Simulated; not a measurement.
Hf2Hg. A set of calculations on one system.

Space group I4/mmm; the calculation finds a residual pressure of about −2 GPa at this fixed cell. The cell comes from a database of computed structures, not from a measurement.

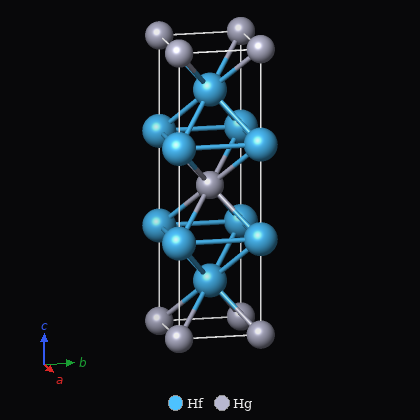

The conventional cell.

Input file:

```
crystal:
  lattice:
    - [0.0, -3.33008193, 0.0]
    - [3.33008193, 0.0, 0.0]
    - [-1.665040965, 1.665040965, 5.80155301]
  atoms:
    - { symbol: Hf, position: [0.66573482, 0.66573482, 0.33146964] }
    - { symbol: Hf, position: [0.33426519, 0.33426519, 0.66853038] }
    - { symbol: Hg, position: [0.0, 0.0, 0.0] }
basis:
  ecutwfc: 420
  fft_grid_basis: typed
kpoints:
  mp_grid: { grid: [10, 10, 10] }
hamiltonian:
  xc: pbesol
  pseudopotentials: { kind: paw }
scf:
  occupations: { method: gaussian, width: 0.05 }
output:
  forces: true
  stress: true
  eigenvalues: true
  bader: true
  write_density: true
  volumetric_format: npy
  elf: true
```

Run with:

```sh
dft run input.yaml --threads 1 --pin off --max-ram 2560MiB --backend cpu --events-out ev --progress --plain --runs-dir out
```

The picture shows the conventional cell (a = 3.33 Å, b = 3.33 Å, c = 11.60 Å, α = 90.00°, β = 90.00°, γ = 90.00°).

The calculation used an electronic-structure code, DFT PBEsol, scalar-relativistic, plane waves, PAW.

Core electrons are frozen (PAW), so the maps are meaningful between the atoms, not at the nuclei.

### 1. Bonding charge

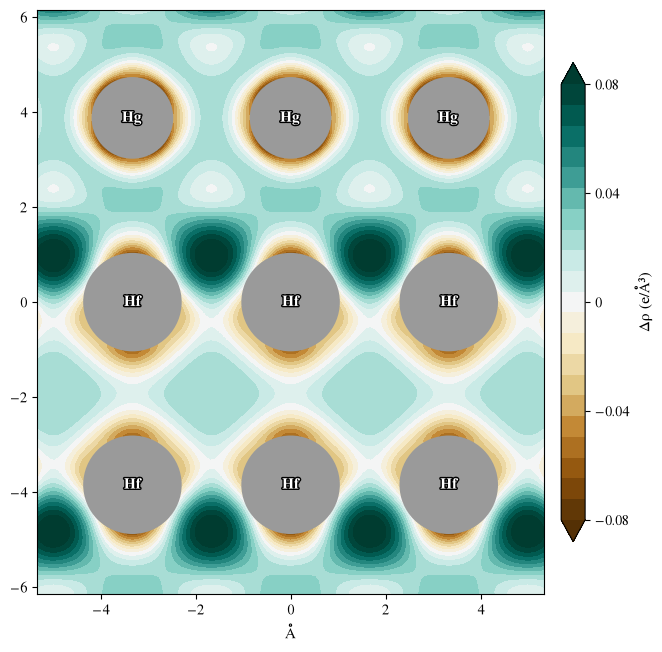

*Density of the crystal less the sum of free-atom densities: a map on the (010) plane of the conventional cell, with grey discs over the atomic cores. Cores are masked to 1.0 Å (Hf) and 0.9 Å (Hg).*

**What does the deformation density say about the bonding?**

Hf–Hg (3.04 Å): Δρ is +0.016 e/Å³ at the midpoint (this contact isn't in the plane drawn).
Hf–Hf (3.06 Å): Δρ is +0.016 e/Å³ at the midpoint (this contact isn't in the plane drawn).
Over the whole cell, outside the masked cores, the largest gain, 0.09 e/Å³, lies 1.9 Å from a hafnium nucleus, and the largest loss lies at the edge of the masked core of Hg.
The rearranged charge, half the integral of |Δρ|, is about 0.27 e an atom.

### 2. One group of states

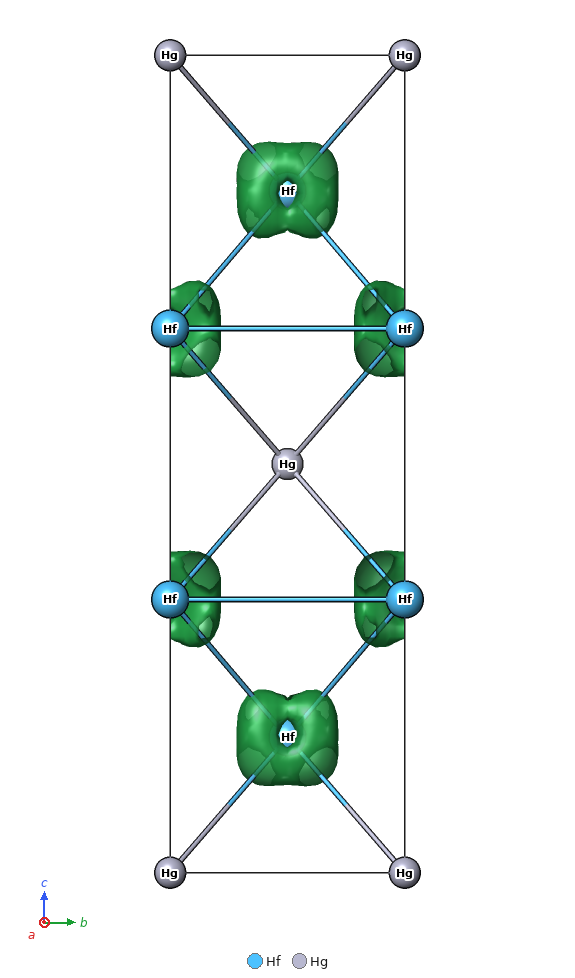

Density of the Kohn–Sham states from 0.0 to +1.2 eV about the Fermi level (the empty states just over the Fermi level), scaled to one electron a cell: green surface at 0.04 1/Å³, in the conventional cell seen along the a axis.

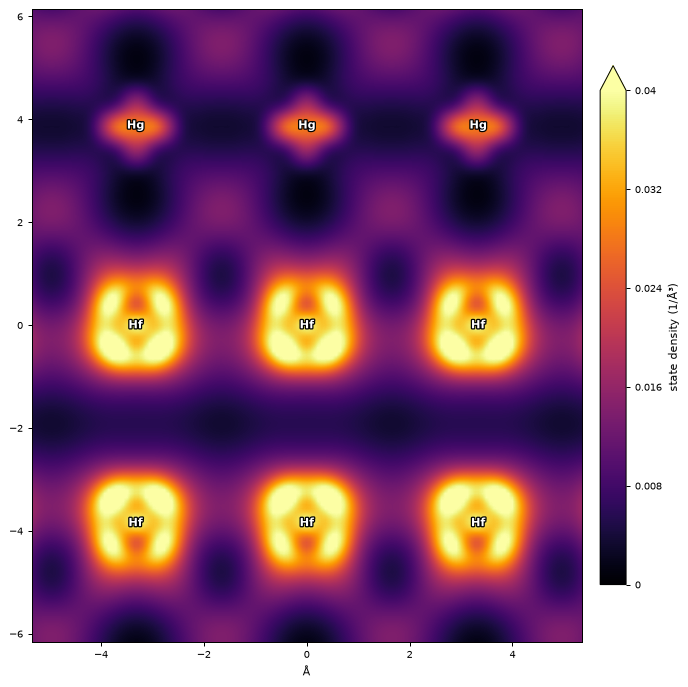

Second picture: a map on the (010) plane of the conventional cell.

**Describe these states.**

Löwdin projections on the PAW files' atomic orbitals give Hf 5d (95 %).
In space (atomic cells sized by Bader volumes) the density divides as Hf about 80 % and Hg about 20 %.

### 3. Change of volume

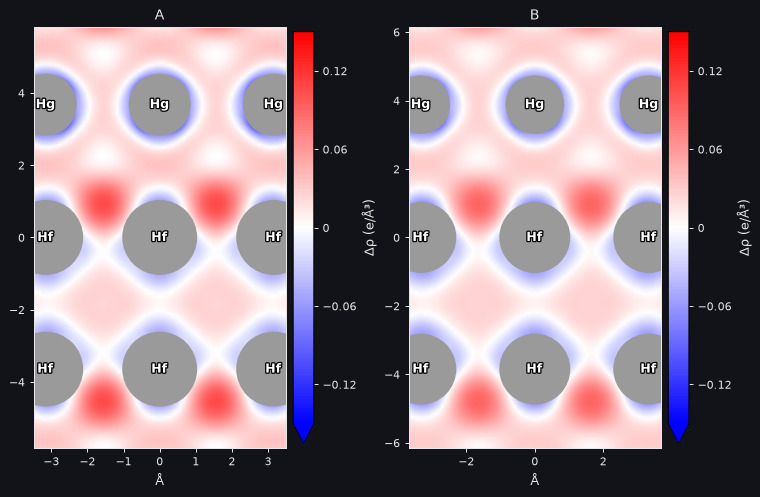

Hf2Hg: deformation density on the (100) plane of the conventional cell at two volumes, with the same fractional coordinates and one colour scale. Grey discs cover the cores.

**How do the two volumes compare, and how does the bonding charge respond?**

B is the larger cell: A has 85 % of the volume of B. The pressure is −2 GPa in B and 24 GPa in A. The rearranged charge is 0.27 e an atom in B and 0.24 e in A.

### 4. Moving an atom

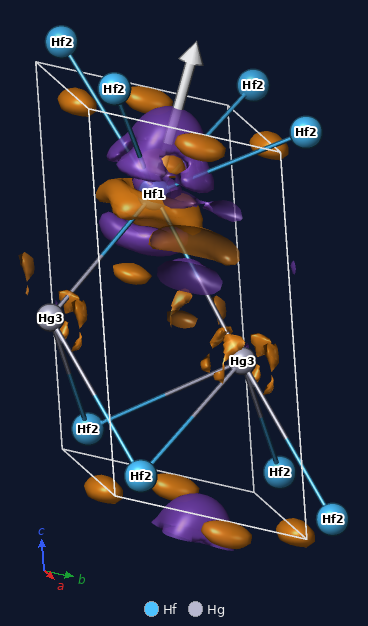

*Hf1 was moved by 0.15 Å along [1 1 2] in the axes of the cell drawn (arrow, not to scale). Change of the density less the rigid motion of the neutral atom's own density: orange surfaces at +0.01 and purple ones at −0.01 e/Å³, in the cell of the calculation (origin moved) seen slightly off an axis.*

**How do the electrons respond beyond following the atom?**

About 0.12 e is rearranged in the cell. Outside the cores the largest gain, 0.012 e/Å³, lies 1.4 Å from a hafnium nucleus, and the largest loss, 0.019 e/Å³, lies 1.2 Å from a hafnium nucleus.

**How much does the computed force on the atom change?**

The force on it changes by 1.38 eV/Å along the move, against it: a stiffness of about 9.2 eV/Å² for this sublattice shift.

### 5. Putting it together

The two pressures give a mean stiffness −ΔP/Δln V of about 161 GPa over this range, with the atoms held at their fractional positions.

Run times: 64 s (base cell), 30 s (state densities), 70 s (scaled cell) and 83 s (moved atom), on 1 thread of Arm Neoverse N1, on a shared host.
